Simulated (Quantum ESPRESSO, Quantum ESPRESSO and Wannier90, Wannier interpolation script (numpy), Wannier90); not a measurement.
# Strain and the Hall conductivities of Re

How sensitive is the Hall response of Re to the lattice?

Program: Quantum ESPRESSO and Wannier90. Level of theory: PBE, plane waves, spinors with spin–orbit coupling; Wannier interpolation. Results are calculated unless marked as measured.

**1. The starting structure**

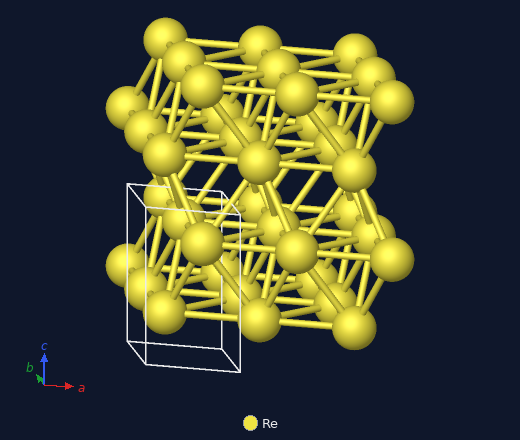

The cell as given, slightly off an axis (rhenium yellow). 3×3×2 cells are drawn.

The cell is taken from the Crystallography Open Database. 

**2. Self-consistent run, Quantum ESPRESSO**

A spin Hall current needs spin–orbit coupling here, so the states are spinors from the start. The run fixes the density and the energy scale for the windows of the Wannier step.

scf.in

```
&control
  calculation = 'scf', prefix = 'w', outdir = './tmp', pseudo_dir = './pseudo'
/
&system
  ibrav = 0, nat = 2, ntyp = 1
  ecutwfc = 61
  occupations = 'smearing', smearing = 'fd', degauss = 0.003675
  nbnd = 55
  noncolin = .true., lspinorb = .true.
/
&electrons
  conv_thr = 1e-09, mixing_beta = 0.4, mixing_mode = 'plain', electron_maxstep = 100
/
CELL_PARAMETERS angstrom
 2.76080000 0.00000000 0.00000000
 -1.38040000 2.39092293 0.00000000
 0.00000000 0.00000000 4.45820000
ATOMIC_SPECIES
 Re 1.0 Re.upf
ATOMIC_POSITIONS crystal
 Re 0.33333333 0.66666667 0.25000000
 Re 0.66666667 0.33333333 0.75000000
K_POINTS automatic
 9 9 5 0 0 0
```

Launch:

```console
OMP_NUM_THREADS=1 mpirun -n 4 pw.x -nk 4 -in scf.in > scf.out
```

The log of the run:

```text
[excerpt: banner, timings and solver notes left out]
Program PWSCF v.7.5 starts
     bravais-lattice index     =            0
     lattice parameter (alat)  =       5.2172  a.u.
     unit-cell volume          =     198.5897 (a.u.)^3
     number of atoms/cell      =            2
     number of atomic types    =            1
     number of electrons       =        30.00
     number of Kohn-Sham states=           55
[...]
Called by electrons:
     Called by c_bands:
     Called by *egterg:
     Called by h_psi:
                                        0.00s GPU  (     333 calls)
     General routines
     Parallel routines
=------------------------------------------------------------------------------=
   JOB DONE.
=------------------------------------------------------------------------------=
=------------------------------------------------------------------------------=
   JOB DONE.
=------------------------------------------------------------------------------=
[key lines of the parts left out:]
!    total energy              =    -347.83709377 Ry
the Fermi energy is    24.1600 ev
convergence has been achieved in   8 iterations
```

The job ended after 19 s (4 MPI ranks of Intel Xeon Platinum 8488C (Sapphire Rapids), shared host; 76 s of CPU time).

This step gave:

* Fermi energy: 24.16 eV

The run, held to time reversal, converged; its Fermi energy lies at 24.16 eV on this program's zero.

**3. States on the Wannier mesh**

This interface needs every point of a uniform mesh, without symmetry, and many empty states for the outer window.

nscf.in

```
&control
  calculation = 'nscf', prefix = 'w', outdir = './tmp', pseudo_dir = './pseudo', verbosity = 'low'
/
&system
  ibrav = 0, nat = 2, ntyp = 1
  ecutwfc = 61
  occupations = 'smearing', smearing = 'fd', degauss = 0.003675
  nbnd = 90
  noncolin = .true., lspinorb = .true.
  nosym = .true., noinv = .true.
/
&electrons
  conv_thr = 1e-09, mixing_beta = 0.4, mixing_mode = 'plain', electron_maxstep = 100, diago_full_acc = .true.
/
CELL_PARAMETERS angstrom
 2.76080000 0.00000000 0.00000000
 -1.38040000 2.39092293 0.00000000
 0.00000000 0.00000000 4.45820000
ATOMIC_SPECIES
 Re 1.0 Re.upf
ATOMIC_POSITIONS crystal
 Re 0.33333333 0.66666667 0.25000000
 Re 0.66666667 0.33333333 0.75000000
K_POINTS crystal
108
 0.0000000000 0.0000000000 0.0000000000 0.00925926
 0.0000000000 0.0000000000 0.3333333333 0.00925926
 0.0000000000 0.0000000000 0.6666666667 0.00925926
 ... (the rest of the uniform mesh)
```

Launch:

```console
OMP_NUM_THREADS=1 mpirun -n 4 pw.x -nk 4 -in nscf.in > nscf.out
```

The log of the run:

```text
[excerpt: banner, timings and solver notes left out]
[banner, memory and clock lines left out]
     bravais-lattice index     =            0
     lattice parameter (alat)  =       5.2172  a.u.
     unit-cell volume          =     198.5897 (a.u.)^3
     number of atoms/cell      =            2
     number of atomic types    =            1
     number of electrons       =        30.00
     number of Kohn-Sham states=           90
     kinetic-energy cutoff     =      61.0000  Ry
     charge density cutoff     =     244.0000  Ry
[...]
Dense  grid:    12803 G-vectors     FFT dimensions: (  25,  25,  45)
     The potential is recalculated from file :
     ./tmp/w.save/charge-density
     Starting wfcs are   40 randomized atomic wfcs +   50 random wfcs
     Band Structure Calculation
     End of band structure calculation
     Number of k-points >= 100: set verbosity='high' to print the bands.
     the Fermi energy is    24.0291 ev
     (compare with:    24.1600 eV, computed in scf)
     XML data file, pseudopotentials, collected wavefunctions
                                        0.00s GPU  (    1021 calls)
                                        0.00s GPU  (    1021 calls)
```

Run time: 74 s. Hardware: 4 MPI ranks.

**4. The interface to Wannier90**

Overlaps between neighbouring points give spreads and the position operator; the spin matrices serve the spin current.

pw2wan.in

```
&inputpp
  outdir = './tmp', prefix = 'w', seedname = 'w'
  write_mmn = .true., write_amn = .true., write_spn = .true., spn_formatted = .true.
/
```

Launch:

```console
OMP_NUM_THREADS=1 mpirun -n 4 pw2wannier90.x -in pw2wan.in > pw2wannier90.out
```

The log of the run:

```text
[excerpt: banner, timings and solver notes left out]
[banner, memory and clock lines left out]
     Reading nscf_save data
     ./tmp/w.save/
     IMPORTANT: XC functional enforced from input :
     Exchange-correlation= PBE
                           (   1   4   3   4   0   0   0)
     Any further DFT definition will be discarded
     Please, verify this is what you really want
     Reading collected, re-writing distributed wavefunctions
      Spin CASE ( non-collinear )
  Wannier mode is: standalone
  -----------------
  *** Reading nnkp
  -----------------
[...]
-0.000005    0.577353    0.403705  1  1  1    1.000000
[... cut ...]
  *** Compute  A projections
  Number of local k points =      108
  AMN calculated
  ---------------
  *** Compute  M
  ---------------
  Number of local k points =      108
  MMN calculated
  ------------------
  *** Compute  Spin
  ------------------
  Number of local k points =      108
  SPIN calculated
  *** Orbital terms are not computed
  *** SHC terms are not computed
  ----------------
  *** Write bands
  ----------------
  *** Plot info is not printed
  *** Parity info is not printed
  ------------
  *** Stop pp
  ------------
     Internal routines:
     Internal routines:
```

The job ended after 22 s (4 MPI ranks; 89 s of CPU time).

**5. Wannier90**

The subspace is chosen for smoothness across the zone with the frozen states kept; with no localisation steps the functions are the projections of the trial orbitals on that subspace.

w.win

```
num_wann = 36
num_bands = 74
exclude_bands = 1-16
dis_win_max = 67.49
dis_froz_max = 27.16
dis_num_iter = 100
dis_conv_tol = 1e-7
dis_mix_ratio = 0.8
num_iter = 0
conv_tol = 1e-6
conv_window = 4
num_print_cycles = 50
guiding_centres = true
spinors = true
spn_formatted = true
write_u_matrices = true
begin projections
f=0.333333,0.666667,0.250000:s;p;d
f=0.666667,0.333333,0.750000:s;p;d
end projections
begin unit_cell_cart
ang
 2.76080000 0.00000000 0.00000000
 -1.38040000 2.39092293 0.00000000
 0.00000000 0.00000000 4.45820000
end unit_cell_cart
begin atoms_frac
Re 0.33333333 0.66666667 0.25000000
Re 0.66666667 0.33333333 0.75000000
end atoms_frac
mp_grid = 6 6 3
begin kpoints
 0.0000000000 0.0000000000 0.0000000000
 0.0000000000 0.0000000000 0.3333333333
 0.0000000000 0.0000000000 0.6666666667
 ... (the rest of the uniform mesh)
end kpoints
```

Launch:

```console
OMP_NUM_THREADS=1 mpirun -n 4 wannier90.x w > wannier90.out
```

The log of the run:

```text
[excerpt: banners, tables of k-points and intermediate centres left out]
                                    SYSTEM
                                    ------
                              Lattice Vectors (Ang)
                    a_1     2.760800   0.000000   0.000000
                    a_2    -1.380400   2.390923   0.000000
                    a_3     0.000000   0.000000   4.458200
                   Unit Cell Volume:      29.42795  (Ang^3)
                        Reciprocal-Space Vectors (Ang^-1)
                    b_1     2.275857   1.313967  -0.000000
[...]
 All done: wannier90 exiting
```

Wannier90's subspace iteration was stopped at its cap, which is common practice; the check of the interpolation is the first test of the model.

Numbers from this step:

```yaml
gauge_invariant_spread: 32.37 Å²
diagonal_spread: 0.07970 Å²
off_diagonal_spread: 22.90 Å²
total_spread: 55.35 Å²
```

Interpolated by postw90 (geninterp) along a path through the zone, the model misses the run's bands near the Fermi energy by 22 meV r.m.s. (164 meV at most).

**6. Sums over the zone**

The spin Berry curvature peaks sharply where spin–orbit coupling splits states near the Fermi energy, so the sum is repeated on finer meshes, and a temperature smooths the occupation step.

A script takes Wannier90's subspace and gauge as they are, with no iterations of its own, and reads the exact spin matrices. Pairs of states closer than 0.02 eV are damped in the spin and orbital sums (the key broadening serves the optics alone). Meshes are rounded to multiples of the Wannier mesh, and the results are averaged over the point group, which imposes its zeros and equalities. 

berry.in

```
seed = w
model = wannier90
reduce_mesh = true
fermi_energy = 24.15999
temperature = 300
threads = 4
electrons = 14
meshes = 24 24 12  54 54 27  78 78 39
outer_window = 14.12 67.49
frozen_window = 14.12 27.16
broadening = 0.05
```

Launch:

```console
python berry.py berry.in
```

The log of the run:

```text
Wannier interpolation of Berry-phase quantities

 bands 74, functions 36, k-points 108 (6 6 3), neighbours 8
 states in the outer window: 66 to 72; frozen: 14 to 20
 subspace: Omega_I = 32.3719 A^2 [...]; least singular value of the projections 5.30e-02; [...]; share on the trial orbitals 0.9807
 total spread 55.3487 A^2
   n      centre (A)                     spread (A^2)
   1    0.0000    1.5939    1.1146     2.0776
   2    0.0000    1.5939    1.1146     2.0776
   3    0.0000    1.5940    1.1146     2.2494
   4    0.0000    1.5940    1.1146     2.2494
   5    0.0000    1.6520    1.1145     2.3028
   6    0.0000    1.6520    1.1145     2.3028
[...]
sums are averaged over 48 operations of the point group (24 with time reversal)
 Fermi level of the model for 14 electrons at 300 K: 24.1935 eV (+34 meV from the typed one)
 model ready after 6 s

 anomalous Hall conductivity at the Fermi level (S/cm)
   mesh            T = 0: yz          zx          xy    |  T: yz          zx          xy       seconds   points summed
   24   24   12          0.0         0.0         0.0  |         0.0         0.0         0.0       5.4      6912
   54   54   27          0.0         0.0         0.0  |         0.0         0.0         0.0       5.1      6480
   78   78   39          0.0         0.0         0.0  |         0.0         0.0         0.0      12.1     15876
 mesh 24 24 12: spin Hall z:xy x:yz y:zx    -260.1    -493.0    -517.1; orbital    4883.0    6200.6    5449.4; Nernst   0.000   0.000   0.000
 mesh 54 54 27: spin Hall z:xy x:yz y:zx    -248.5    -505.8    -515.8; orbital    4880.3    6053.1    5403.3; Nernst   0.000   0.000   0.000
 mesh 78 78 39: spin Hall z:xy x:yz y:zx    -253.7    -513.4    -519.3; orbital    4871.6    6082.4    5416.8; Nernst   0.000   0.000   0.000
 largest part removed by the averaging on the shifted mesh 24 24 12 (noise of model and mesh): ahc 0, shc 11, ohc 51

 at the Fermi level, T = 300 K: states below 14.000, density of states 1.358 /eV a cell
[...]
plasma energies xx yy zz (eV):    6.011    6.011    6.785
[...]
spin Hall conductivity ((hbar/e) S/cm); rows current, columns field
   x         0.0        0.0        0.0
             0.0        0.0     -513.4
             0.0      519.3        0.0
   y         0.0        0.0      513.4
             0.0        0.0        0.0
          -519.3        0.0        0.0
   z         0.0     -253.7        0.0
           253.7        0.0        0.0
             0.0        0.0        0.0
 orbital (atom-centred) Hall conductivity ((hbar/e) S/cm); rows current, columns field
   x         0.0        0.0        0.0
             0.0        0.0     6082.4
             0.0    -5416.8        0.0
   y         0.0        0.0    -6082.4
             0.0        0.0        0.0
          5416.8        0.0        0.0
   z         0.0     4871.6        0.0
         -4871.6        0.0        0.0
             0.0        0.0        0.0
[...]
done after 29 s
```

It took 29 s on 4 threads; peak memory 0.49 GiB; 1.8 min of CPU time.

Counting electrons on the dense mesh moves the Fermi energy by +34 meV from the typed one; the mesh and smearing of the self-consistent run and the miss of the model all enter. All sums of the script use the moved value.

The model follows the run's bands within 1.5 eV of the Fermi energy to 22 meV r.m.s. and 164 meV at worst, inside the 50 and 400 meV that were set as limits.

On the meshes from coarse to fine the spin Hall component z:xy at 300 K reads -260, -248 and -254 (hbar/e) S/cm. The last step changes it by about 2 %, so at the Fermi energy the sum has settled for this model.

T = 300 K, mesh [78, 78, 39]. Spin Hall conductivity against shift of the Fermi energy, zero at the neutral filling; values in (hbar/e) S/cm:

| shift of the Fermi energy (eV) | z:xy | x:yz | y:zx |
| --- | --- | --- | --- |
| -1.50 | -1176 | -1669 | -1808 |
| -1.25 | -1244 | -1368 | -1500 |
| -1.00 | -892 | -850 | -803 |
| -0.75 | -953 | -935 | -1184 |
| -0.50 | -386 | -612 | -893 |
| -0.25 | -208 | -617 | -717 |
| 0.00 | -254 | -513 | -519 |
| 0.25 | -286 | -143 | -321 |
| 0.50 | -277 | -316 | -298 |
| 0.75 | -345 | -448 | -281 |
| 1.00 | -330 | -490 | -240 |
| 1.25 | -248 | -394 | -216 |
| 1.50 | -140 | -312 | -138 |

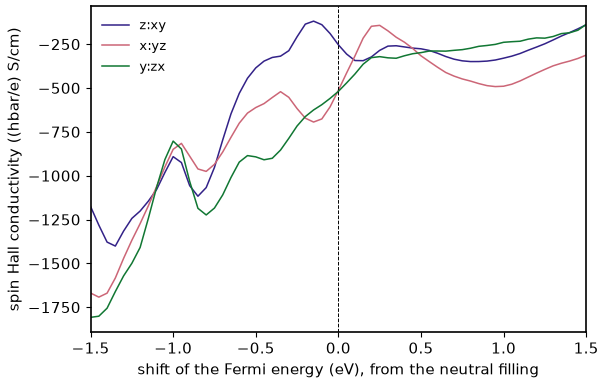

Spin Hall conductivity against shift of the Fermi energy.

**7. The state with spin–orbit coupling, Quantum ESPRESSO**

The cell is changed (volume strain -0.080, counted from the unstrained cell), and the chain is run anew.

The cell differs from the one that the last finished run ended in (a 2.761 → 2.685 Å, b 2.761 → 2.685 Å, c 4.458 → 4.336 Å).

scf.in: that of step 2 with these lines changed.

```diff
@@ -14,5 +14,5 @@
 CELL_PARAMETERS angstrom
- 2.76080000 0.00000000 0.00000000
- -1.38040000 2.39092293 0.00000000
- 0.00000000 0.00000000 4.45820000
+ 2.68512323 0.00000000 0.00000000
+ -1.34256162 2.32538493 0.00000000
+ 0.00000000 0.00000000 4.33599551
 ATOMIC_SPECIES
```

Launch:

```console
OMP_NUM_THREADS=1 mpirun -n 4 pw.x -nk 4 -in scf.in > scf.out
```

The log of the run:

```text
[excerpt: banner, timings and solver notes left out]
[banner, memory and clock lines left out]
     bravais-lattice index     =            0
     lattice parameter (alat)  =       5.0741  a.u.
     unit-cell volume          =     182.7025 (a.u.)^3
     number of atoms/cell      =            2
     number of atomic types    =            1
     number of electrons       =        30.00
     number of Kohn-Sham states=           55
[...]
The total energy is F=E-TS. E is the sum of the following terms:
     one-electron contribution =     -24.73694318 Ry
     hartree contribution      =      35.26337975 Ry
     xc contribution           =     -69.76315581 Ry
     ewald contribution        =    -288.57165842 Ry
     convergence has been achieved in   8 iterations
     XML data file, charge density, pseudopotentials, collected wavefunctions
                                        0.00s GPU  (     339 calls)
                                        0.00s GPU  (     339 calls)
[key lines of the parts left out:]
!    total energy              =    -347.80956293 Ry
the Fermi energy is    26.5988 ev
```

The job ended after 18 s (4 MPI ranks; 71 s of CPU time).

Read from the output:

```yaml
fermi_energy: 26.60 eV
```

The run, held to time reversal, converged; its Fermi energy lies at 26.60 eV on this program's zero.

**8. Wannier90**

Wannier90 is run for this member, with no localisation steps.

w.win: that of step 5 with these lines changed.

```diff
@@ -3,4 +3,4 @@
 exclude_bands = 1-16
-dis_win_max = 67.49
-dis_froz_max = 27.16
+dis_win_max = 71.77
+dis_froz_max = 29.6
 dis_num_iter = 100
@@ -22,5 +22,5 @@
 ang
- 2.76080000 0.00000000 0.00000000
- -1.38040000 2.39092293 0.00000000
- 0.00000000 0.00000000 4.45820000
+ 2.68512323 0.00000000 0.00000000
+ -1.34256162 2.32538493 0.00000000
+ 0.00000000 0.00000000 4.33599551
 end unit_cell_cart
```

Launch:

```console
OMP_NUM_THREADS=1 mpirun -n 4 wannier90.x w > wannier90.out
```

The log of the run:

```text
[excerpt: banners, tables of k-points and intermediate centres left out]
                                    SYSTEM
                                    ------
                              Lattice Vectors (Ang)
                    a_1     2.685123   0.000000   0.000000
                    a_2    -1.342562   2.325385   0.000000
                    a_3     0.000000   0.000000   4.335996
                   Unit Cell Volume:      27.07372  (Ang^3)
                        Reciprocal-Space Vectors (Ang^-1)
                    b_1     2.339999   1.350999  -0.000000
[...]
 All done: wannier90 exiting
```

Wannier90's subspace iteration was stopped at its cap, which is common practice; the check of the interpolation is the first test of the model.

Numbers from this step:

* gauge-invariant spread: 32.39 Å²
* diagonal spread: 0.2019 Å²
* off-diagonal spread: 23.36 Å²
* total spread: 55.95 Å²

Interpolated by postw90 (geninterp) along a path through the zone, the model misses the run's bands near the Fermi energy by 36 meV r.m.s. (248 meV at most).

(Part 1 of 2 ends here.)

[Logs and program files are shortened in this print: banners, set-up blocks, solver, clock and traceback lines can be left out without a mark of their own.]

[Logs are printed without paths, hosts, clocks, repeated set-up lines and the standing remarks that a program may print on its own settings, such as how far it seeks lower states.]

[Hosts, paths, dates, database ids (printed as entryN), source tags and the programs' standing remarks are cut or masked in the printed files.]

[Where a cell is said to come from a database of computed structures, the database is the Materials Project.]

[Lattice constants of own cells that a recipe calls measured were typed without a cited source.]
